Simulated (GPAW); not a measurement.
## Bands by layer and vacuum level of monolayer P, strain -4 %

How far below the vacuum do the levels of monolayer P, strain -4 % lie, and where along the normal do they sit?

Main program and level: GPAW 26.7.0; DFT, PBEsol, PAW datasets of GPAW, plane waves, scalar-relativistic.

### 1. The structure

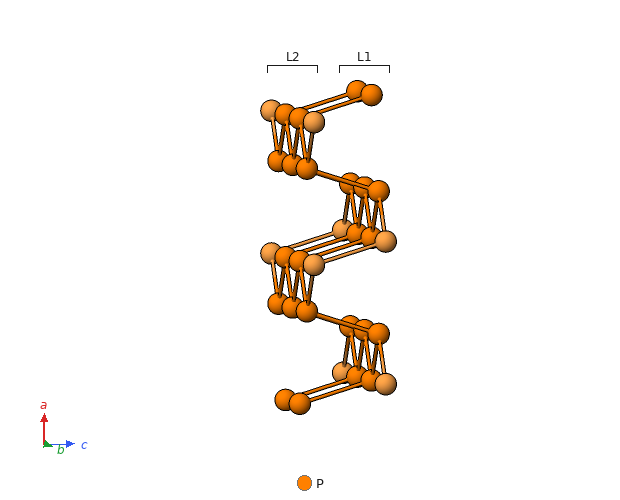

Start, viewed from the side, with the c axis across the page; phosphorus orange. 2×2×1 cells are drawn. Some periodic images of atoms are drawn too.

The cell holds 4 atoms: 4 P. Its edges and angles: a = 4.204 Å, b = 3.184 Å, c = 17.131 Å, α = 90.0°, β = 90.0°, γ = 90.0°. It derives from P. How the cell was made: sheets cut from a layered crystal; 1 sheet; biaxial strain (%): -4. Regions: L1, 2 atoms (2 P); L2, 2 atoms (2 P). Vacuum lies along c.

Coordinates:

```xyz
4
Lattice="4.2041 0.0000 0.0000 0.0000 3.1837 0.0000 0.0000 0.0000 17.1308" Properties=species:S:1:pos:R:3
P     1.7629    0.0000    9.6308
P     0.3392    1.5919    9.6308
P     3.8649    1.5919    7.5000
P     2.4413    0.0000    7.5000
```

### 2. Relaxation

Levels and vacuum steps follow bond lengths, so the atoms are relaxed first.

File run.py:

```python
import json
import numpy as np
from ase import Atoms
from ase.parallel import paropen
from gpaw import GPAW, PW, FermiDirac, Mixer, MixerDif, setup_paths
from ase.constraints import FixAtoms
from ase.optimize import BFGS

setup_paths.insert(0, '.')
atoms = Atoms(['P', 'P', 'P', 'P'],
              cell=[[4.204128, 0.0, 0.0], [0.0, 3.183744, 0.0], [0.0, 0.0, 17.130768]],
              scaled_positions=[[0.41932, 0.0, 0.562191], [0.08068, 0.5, 0.562191], [0.91932, 0.5, 0.437809], [0.58068, 0.0, 0.437809]],
              pbc=(True, True, True))
params = dict(mode=PW(420),
              xc='PBEsol',
              kpts={'size': (6, 8, 1), 'gamma': True},
              occupations=FermiDirac(0.02),
              nbands=-8,
              maxiter=200,
              txt='gs.txt',
              mixer=Mixer(0.05, 8, 80))
atoms.calc = calc = GPAW(**params)
opt = BFGS(atoms, trajectory='relax.traj', logfile='relax.log')
done = opt.run(fmax=0.03, steps=45)
atoms.get_potential_energy()
ef = calc.get_fermi_level()
nk, ns = len(calc.get_ibz_k_points()), calc.get_number_of_spins()
out = dict(free=atoms.get_potential_energy(force_consistent=True), ef=ef, nel=calc.get_number_of_electrons(), cell=atoms.cell[:], frac=atoms.get_scaled_positions(wrap=False),
           eig=[[calc.get_eigenvalues(k, s) for k in range(nk)] for s in range(ns)], forces=atoms.get_forces(apply_constraint=False), done=bool(done))
out['v'] = calc.get_electrostatic_potential().mean(axis=(0, 1))
with paropen('out.json', 'w') as f:
    json.dump(out, f, default=lambda a: a.tolist())
```

Launch:

```bash
$ gpaw-setup -f PBEsol P > setup.log
$ OMP_NUM_THREADS=1 mpirun -n 2 gpaw python run.py > run.log
```

Numbers of over 12 decimals in the logs are rounded to 6 here.

The program printed:

```text
__  _  _
 | _ |_)|_||  |
 |__||  | ||/\| - 26.7.0

units:  Angstrom and eV
cores:  2
OpenMP: True

Versions:

Paths:
        _gpaw.cpython-312-x86_64-linux-gnu.so

Git-hashes:

OMP_NUM_THREADS: 1

Environment variables:
  GPAW_CPUPY:          False
  GPAW_DEBUG:          False
  GPAW_MPI_BACKEND:    cgpaw
  GPAW_MPI_OPTIONS:    None
  GPAW_NO_C_EXTENSION: False
  GPAW_NO_GPU_MPI:     False
  GPAW_TRACE:          False
  GPAW_USE_GPUS:       False

Input parameters:
  mode=PW(ecut=420.0),
  kpts=MonkhorstPack(size=(6, 8, 1), gamma=True),
  maxiter=200,
  mixer=Pulay(name='pulay', nmaxold=8, beta=0.05, weight=80, sigma=0.015, g_ss=None),
  nbands=-8,
  occupations=Occupations(name='fermi-dirac', width=0.02, fixmagmom=False),
  xc=XC(name='PBEsol')

Diagonalizing LCAO Hamiltonian
Converting LCAO to pw mode
   .---------.
  /|         |
 * |         |
 | |         |
 | |         |
 | |         |
 | |         |
 | |         |
 | |         |
 | |         |
 | P         |
 | | P       |
 | |         |
 | |       P |
 | |   P     |
 | |         |
 | |         |
 | |         |
 | |         |
 | |         |
 | |         |
 | .---------.
 |/         /
 *---------*

Atoms  # Å, Bohr magnetons
|   | symbol |        x |        y |        z |    initial magnetic moments |
|---|--------|----------|----------|----------|-----------------------------|
| 0 |      P | 1.762875 | 0.000000 | 9.630764 | ( 0.0000,  0.0000,  0.0000) |
| 1 |      P | 0.339189 | 1.591872 | 9.630764 | ( 0.0000,  0.0000,  0.0000) |
| 2 |      P | 3.864939 | 1.591872 | 7.500004 | ( 0.0000,  0.0000,  0.0000) |
| 3 |      P | 2.441253 | 0.000000 | 7.500004 | ( 0.0000,  0.0000,  0.0000) |

Unit cell  # Å
| periodic |        x |        y |         z |   lengths |    angles |
|----------|----------|----------|-----------|-----------|-----------|
|      yes | 4.204128 | 0.000000 |  0.000000 |  4.204128 | 90.000000 |
|      yes | 0.000000 | 3.183744 |  0.000000 |  3.183744 | 90.000000 |
|      yes | 0.000000 | 0.000000 | 17.130768 | 17.130768 | 90.000000 |

Number of symmetries: 4
Symmetry operations  # r_c * U_cc + t_c -> r_c
|   | kind |            matrix            |
|---|------|------------------------------|
| 0 |  E   |  1, 0, 0,  0, 1, 0,  0, 0, 1 |
| 1 |  σ   |  1, 0, 0,  0,-1, 0,  0, 0, 1 |
| 2 |  C2  | -1, 0, 0,  0, 1, 0,  0, 0,-1 |
| 3 |  i   | -1, 0, 0,  0,-1, 0,  0, 0,-1 |

BZ-sampling:
  Number of BZ points: 48
  Number of IBZ points: 20

  Monkhorst-Pack size: [6, 8, 1]
  Monkhorst-Pack shift: [0.083333, 0.0625, 0.0]

K-points  # in reciprocal-cell coordinates
|     |                                coordinates |     weight |
|-----|--------------------------------------------|------------|
|   0 | (  0.00000000,   0.00000000,   0.00000000) | 0.02083333 |
|   1 | (  0.00000000,   0.12500000,   0.00000000) | 0.04166667 |
|   2 | (  0.00000000,   0.25000000,   0.00000000) | 0.04166667 |
|   3 | (  0.00000000,   0.37500000,   0.00000000) | 0.04166667 |
|   4 | (  0.00000000,   0.50000000,   0.00000000) | 0.02083333 |
|   5 | (  0.16666667,   0.00000000,   0.00000000) | 0.04166667 |
|   6 | (  0.16666667,   0.12500000,   0.00000000) | 0.08333333 |
|   7 | (  0.16666667,   0.25000000,   0.00000000) | 0.08333333 |
|   8 | (  0.16666667,   0.37500000,   0.00000000) | 0.08333333 |
|   9 | (  0.16666667,   0.50000000,   0.00000000) | 0.04166667 |
| ... |                                            |            |
|  19 | (  0.50000000,   0.50000000,   0.00000000) | 0.02083333 |

Plane wave coefficients: 4513
Cutoff: 420.0 eV

Spin-components: 1 (collinear spins)
Bands:           18
Projectors:      20
Spin-degeneracy: 2
Datatype:        complex128

  Storage: CPU
  Wave functions: 25_764_480 bytes (12_882_240 per core)
  Projectors: 25_764_480 bytes (12_882_240 per core)

Parallelization:
  kpt:    2
  domain: 1
  band:   1

Density:
  Valence electrons: 20.0
  Components: 1
  Grid points: [20 16 81]
  Charge: 0.0  # |e|

Potential:
  Grid points: [20 16 81]

species:
  P:
    name:    Phosphorus
    Z:       15.0
    valence: 5
    core:    10
    charge:  0.0  # [|e|]
    compensation charges:
      type: gauss
      rc: 0.30  # [Å]
      lmax: 2
    cutoffs:
      filter: 1.69  # [Å]
      core: 1.81  # [Å]
    projectors
    | kind |    occ | energy [eV] | rcut [Å] |
    |------|--------|-------------|----------|
    |   3s |  2.000 |     -13.916 |    0.953 |
    |   3p |  3.000 |      -5.479 |    0.953 |
    |    s |        |      13.296 |    0.953 |
    |    p |        |      21.732 |    0.953 |
    |    d |        |       0.000 |    0.953 |

    Using partial waves for P as LCAO basis

Reference energy: -37147.566971  # eV

eigensolver:
  PPCG
  Converge bands: occupied
  niter=2

density mixing:
  Pulay-Mixer
  Linear mixing parameters: 0.05
  Old densities: 8
  Fourier metric: weight=80, sigma=0.015

occupation numbers:
  Fermi-Dirac:
    width: 0.0200  # eV

poisson solver:
  ecut: 3360.0  # eV

xc functional:
  name: PBEsol with 2 nearest neighbor stencil

Initialization done in: 2.071 s

convergence criteria:
- Maximum [total energy] change in last 3 cyles: 0.0005 eV / valence electron
- Maximum integral of absolute [dens]ity change: 0.0001 electrons / valence electron
- Maximum integral of absolute [eigenst]ate change: 4e-08 eV^2 / valence electron
maximum number of iterations: 200

SCF iterations
|iter     |     time |      energy | eigst |  dens |
|---------|----------|-------------|-------|-------|
|iter:   1|          |  -22.636493 | +0.27 |       |
|iter:   2|          |  -22.679032 | -1.30 | -0.99 |
|iter:   3|          |  -22.491242 | -2.09 | -1.03 |
|iter:   4|          |  -22.487922 | -2.77 | -1.43 |
|iter:   5|          |  -22.479897 | -2.78 | -1.64 |
|iter:   6|          |  -22.480389c| -3.41 | -1.97 |
|iter:   7|          |  -22.477719c| -3.70 | -2.14 |
|iter:   8|          |  -22.477790c| -4.72 | -2.77 |
|iter:   9|          |  -22.477736c| -4.96 | -2.79 |
|iter:  10|          |  -22.477709c| -5.63 | -3.27 |
|iter:  11|          |  -22.477710c| -6.46 | -3.56 |
|iter:  12|          |  -22.477709c| -6.98 | -4.01c|
|iter:  13|          |  -22.477709c| -7.59c| -4.51c|

Converged in 13 steps
SCF loop duration: 15.306 s (1.177 s/step)
Energy contributions relative to reference atoms: (reference = -37147.566971)

Energy contributions:
  Kinetic:          37.483942
  Coulomb:         -33.154183
  Zero:             -0.111235
  External:          0.000000
  Xc:              -26.695508
  Entropy:          -0.001450
  Spinorbit:         0.000000
  ----------------------------
[...]
Energy contributions:
  Kinetic:          32.365178
  Coulomb:         -29.170090
  Zero:             -0.104165
  External:          0.000000
  Xc:              -25.641358
  Entropy:          -0.000446
  Spinorbit:         0.000000
  ----------------------------
  Free energy:     -22.550880
  Extrapolated:    -22.550657

dipole moment: (0.000166, -17.256550, 0.000675)  # |e|*Ang

Fermi level: -0.931
Eigenvalues  # (at kpt = [0.000, 0.000, 0.000])
| band index |      eig [eV] | occ [0-2] |
|------------|---------------|-----------|
[...]
|        ... |               |           |
[...]
Gap: 0.121 eV
Transition (v -> c):
  (s=0, k=10, n=9, [0.33, 0.00, 0.00]) -> (s=0, k=0, n=10, [0.00, 0.00, 0.00])
Direct/indirect transitions are different
Direct gap: 0.209 eV
Transition at: (s=0, k=0, n=9, [0.00, 0.00, 0.00])

Forces  # eV/Ang
|        x |       y |        z |
|----------|---------|----------|
| -0.00504 | 0.00000 |  0.07557 |  # P    0
|  0.00504 | 0.00000 |  0.07557 |  # P    1
| -0.00504 | 0.00000 | -0.07557 |  # P    2
|  0.00504 | 0.00000 | -0.07557 |  # P    3

Force computation time: 0.161  # s
   .---------.
  /|         |
 * |         |
[...]
| P         |
 | | P       |
[...]
| |       P |
 | |   P     |
[...]
| .---------.
 |/         /
 *---------*

Atoms  # Å, Bohr magnetons
|   | symbol |        x |         y |        z |    initial magnetic moments |
|---|--------|----------|-----------|----------|-----------------------------|
| 0 |      P | 1.802702 | -0.000000 | 9.642045 | ( 0.0000,  0.0000,  0.0000) |
| 1 |      P | 0.299363 |  1.591872 | 9.642045 | ( 0.0000,  0.0000,  0.0000) |
| 2 |      P | 3.904765 |  1.591872 | 7.488723 | ( 0.0000,  0.0000,  0.0000) |
| 3 |      P | 2.401426 |  0.000000 | 7.488723 | ( 0.0000,  0.0000,  0.0000) |

Unit cell  # Å
| periodic |        x |        y |         z |   lengths |    angles |
|----------|----------|----------|-----------|-----------|-----------|
|      yes | 4.204128 | 0.000000 |  0.000000 |  4.204128 | 90.000000 |
|      yes | 0.000000 | 3.183744 |  0.000000 |  3.183744 | 90.000000 |
|      yes | 0.000000 | 0.000000 | 17.130768 | 17.130768 | 90.000000 |

Initialization done in: 0.336 s

convergence criteria:
- Maximum [total energy] change in last 3 cyles: 0.0005 eV / valence electron
- Maximum integral of absolute [dens]ity change: 0.0001 electrons / valence electron
- Maximum integral of absolute [eigenst]ate change: 4e-08 eV^2 / valence electron
maximum number of iterations: 200

SCF iterations
|iter     |     time |      energy | eigst |  dens |
|---------|----------|-------------|-------|-------|
|iter:   1|          |  -22.555061c| -3.51 |       |
[...]
|iter:   7|          |  -22.550886c| -6.13 | -3.29 |
|iter:   8|          |  -22.550888c| -7.11 | -3.87 |
|iter:   9|          |  -22.550888c| -7.33 | -3.89 |
|iter:  10|          |  -22.550889c| -7.69c| -4.55c|

Converged in 10 steps
SCF loop duration: 11.127 s (1.113 s/step)
Energy contributions relative to reference atoms: (reference = -37147.566971)

Energy contributions:
  Kinetic:          31.612020
  Coulomb:         -28.586140
  Zero:             -0.102969
  External:          0.000000
  Xc:              -25.473382
  Entropy:          -0.000837
  Spinorbit:         0.000000
  ----------------------------
  Free energy:     -22.551307
  Extrapolated:    -22.550889

dipole moment: (0.000030, -17.257668, 0.000122)  # |e|*Ang

Fermi level: -0.940
Eigenvalues  # (at kpt = [0.000, 0.000, 0.000])
| band index |      eig [eV] | occ [0-2] |
|------------|---------------|-----------|
[...]
|        ... |               |           |
[...]
Gap: 0.082 eV
Transition (v -> c):
  (s=0, k=10, n=9, [0.33, 0.00, 0.00]) -> (s=0, k=0, n=10, [0.00, 0.00, 0.00])
Direct/indirect transitions are different
Direct gap: 0.175 eV
Transition at: (s=0, k=0, n=9, [0.00, 0.00, 0.00])

Forces  # eV/Ang
|        x |       y |        z |
|----------|---------|----------|
| -0.04486 | 0.00000 |  0.00372 |  # P    0
|  0.04486 | 0.00000 |  0.00372 |  # P    1
| -0.04486 | 0.00000 | -0.00372 |  # P    2
|  0.04486 | 0.00000 | -0.00372 |  # P    3

Force computation time: 0.133  # s
   .---------.
  /|         |
 * |         |
[...]
| |         |
 | P         |
 | | P       |
 | |         |
 | |       P |
 | |   P     |
 | |         |
 | |         |
 | |         |
 | |         |
 | |         |
 | |         |
 | .---------.
 |/         /
 *---------*

Atoms  # Å, Bohr magnetons
|   | symbol |        x |         y |        z |    initial magnetic moments |
|---|--------|----------|-----------|----------|-----------------------------|
| 0 |      P | 1.801521 | -0.000000 | 9.641813 | ( 0.0000,  0.0000,  0.0000) |
| 1 |      P | 0.300544 |  1.591872 | 9.641812 | ( 0.0000,  0.0000,  0.0000) |
| 2 |      P | 3.903584 |  1.591872 | 7.488956 | ( 0.0000,  0.0000,  0.0000) |
| 3 |      P | 2.402607 |  0.000000 | 7.488955 | ( 0.0000,  0.0000,  0.0000) |

Unit cell  # Å
| periodic |        x |        y |         z |   lengths |    angles |
|----------|----------|----------|-----------|-----------|-----------|
|      yes | 4.204128 | 0.000000 |  0.000000 |  4.204128 | 90.000000 |
|      yes | 0.000000 | 3.183744 |  0.000000 |  3.183744 | 90.000000 |
|      yes | 0.000000 | 0.000000 | 17.130768 | 17.130768 | 90.000000 |

Initialization done in: 0.276 s

convergence criteria:
- Maximum [total energy] change in last 3 cyles: 0.0005 eV / valence electron
- Maximum integral of absolute [dens]ity change: 0.0001 electrons / valence electron
- Maximum integral of absolute [eigenst]ate change: 4e-08 eV^2 / valence electron
maximum number of iterations: 200

SCF iterations
|iter     |     time |      energy | eigst |  dens |
|---------|----------|-------------|-------|-------|
|iter:   1|          |  -22.551197c| -4.72 |       |
|iter:   2|          |  -22.551160c| -6.41 | -3.06 |
|iter:   3|          |  -22.551054c| -5.14 | -3.13 |
|iter:   4|          |  -22.551046c| -6.82 | -3.45 |
|iter:   5|          |  -22.551026c| -6.07 | -3.62 |
|iter:   6|          |  -22.551025c| -7.65c| -3.84 |
|iter:   7|          |  -22.551026c| -7.23 | -3.88 |
|iter:   8|          |  -22.551026c| -7.61c| -4.40c|

Converged in 8 steps
SCF loop duration: 7.415 s (0.927 s/step)
Energy contributions relative to reference atoms: (reference = -37147.566971)

Energy contributions:
  Kinetic:          31.777003
  Coulomb:         -28.717894
  Zero:             -0.103313
  External:          0.000000
  Xc:              -25.506404
  Entropy:          -0.000836
  Spinorbit:         0.000000
  ----------------------------
  Free energy:     -22.551444
  Extrapolated:    -22.551026

dipole moment: (-0.000094, -17.257471, -0.000383)  # |e|*Ang

Fermi level: -0.943
Eigenvalues  # (at kpt = [0.000, 0.000, 0.000])
| band index |      eig [eV] | occ [0-2] |
|------------|---------------|-----------|
[...]
|        ... |               |           |
[...]
|         10 |        -0.910 |     0.317 |
|         11 |         0.621 |     0.000 |
|         12 |         2.098 |     0.000 |
|         13 |         2.971 |     0.000 |
|         14 |         3.026 |     0.000 |
|         15 |         3.148 |     0.000 |
|         16 |         4.178 |     0.000 |
|         17 |         4.674 |     0.000 |

Gap: 0.083 eV
Transition (v -> c):
  (s=0, k=10, n=9, [0.33, 0.00, 0.00]) -> (s=0, k=0, n=10, [0.00, 0.00, 0.00])
Direct/indirect transitions are different
Direct gap: 0.171 eV
Transition at: (s=0, k=0, n=9, [0.00, 0.00, 0.00])

Forces  # eV/Ang
|        x |       y |        z |
|----------|---------|----------|
| -0.01874 | 0.00000 |  0.00068 |  # P    0
|  0.01873 | 0.00000 |  0.00068 |  # P    1
| -0.01873 | 0.00000 | -0.00068 |  # P    2
|  0.01874 | 0.00000 | -0.00068 |  # P    3

Force computation time: 0.140  # s
```

Wall time 80 s (2 MPI ranks of Intel Xeon at 2.80GHz (Skylake/Cascade Lake), shared host).

Step by step:

| step | energy less that of the first step (eV) | largest force (eV/Å) |
| --- | --- | --- |
| 1 | 0.0000 | 0.9540 |
| 2 | -0.0428 | 0.6025 |
| 3 | -0.0725 | 0.0926 |
| 4 | -0.0729 | 0.0757 |
| 5 | -0.0732 | 0.0450 |
| 6 | -0.0733 | 0.0188 |

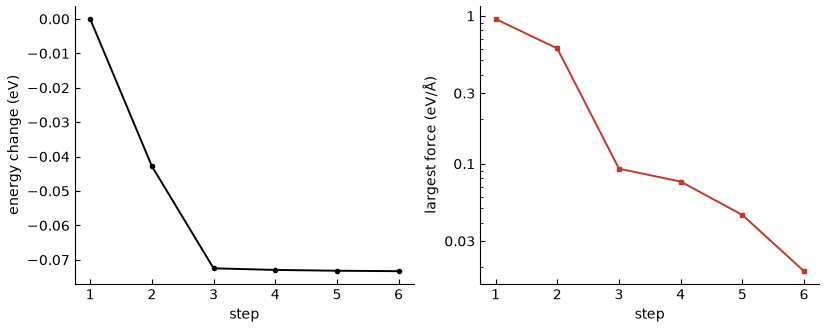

Energy and largest force along the relaxation.

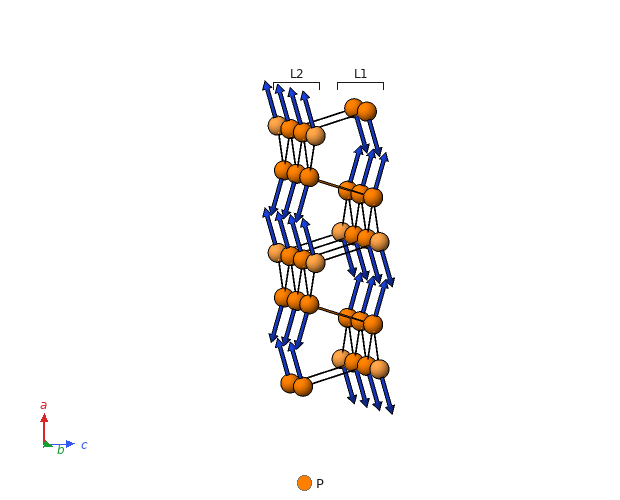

Displacements in the relaxation, exaggerated; the longest in the cell stands for 0.04 Å. 2×2×1 cells are drawn. Some periodic images of atoms are drawn too.

The atoms that moved most (Å):

| atom | dx | dy | dz | length |
| --- | --- | --- | --- | --- |
| P4 | -0.039 | 0.000 | -0.011 | 0.040 |
| P1 | 0.039 | 0.000 | 0.011 | 0.040 |
| P3 | 0.039 | 0.000 | -0.011 | 0.040 |
| P2 | -0.039 | 0.000 | 0.011 | 0.040 |

Final coordinates:

```cif
data_structure
_symmetry_space_group_name_H-M 'P 1'
_symmetry_Int_Tables_number 1
_cell_length_a 4.2041
_cell_length_b 3.1837
_cell_length_c 17.1308
_cell_angle_alpha 90.000
_cell_angle_beta 90.000
_cell_angle_gamma 90.000
_cell_volume 229.29
loop_
_atom_site_label
_atom_site_type_symbol
_atom_site_fract_x
_atom_site_fract_y
_atom_site_fract_z
_atom_site_occupancy
P1 P 0.42851 0.00000 0.56284 1
P2 P 0.07149 0.50000 0.56284 1
P3 P 0.92851 0.50000 0.43716 1
P4 P 0.57149 0.00000 0.43716 1
```

This step gave:

- free energy: -22.55 eV
- Fermi energy: -0.9435 eV
- work function, upper face: 4.538 eV
- work function, lower face: 4.538 eV

The relaxation ends 18 meV an atom lower, with a reported largest force of 0.019 eV/Å.

(Part 1 of 2 ends here.)

[Logs are printed without paths, hosts, clocks, repeated set-up lines and the standing remarks that a program may print on its own settings, such as how far it seeks lower states.]

[Hosts, paths, dates, database ids (printed as entryN), source tags and the programs' standing remarks are cut or masked in the printed files.]

[Maps of the electrostatic potential energy from the unnamed code leave out the sawtooth potential of an applied field or a dipole correction, so their vacuum need not be flat; work functions include it.]
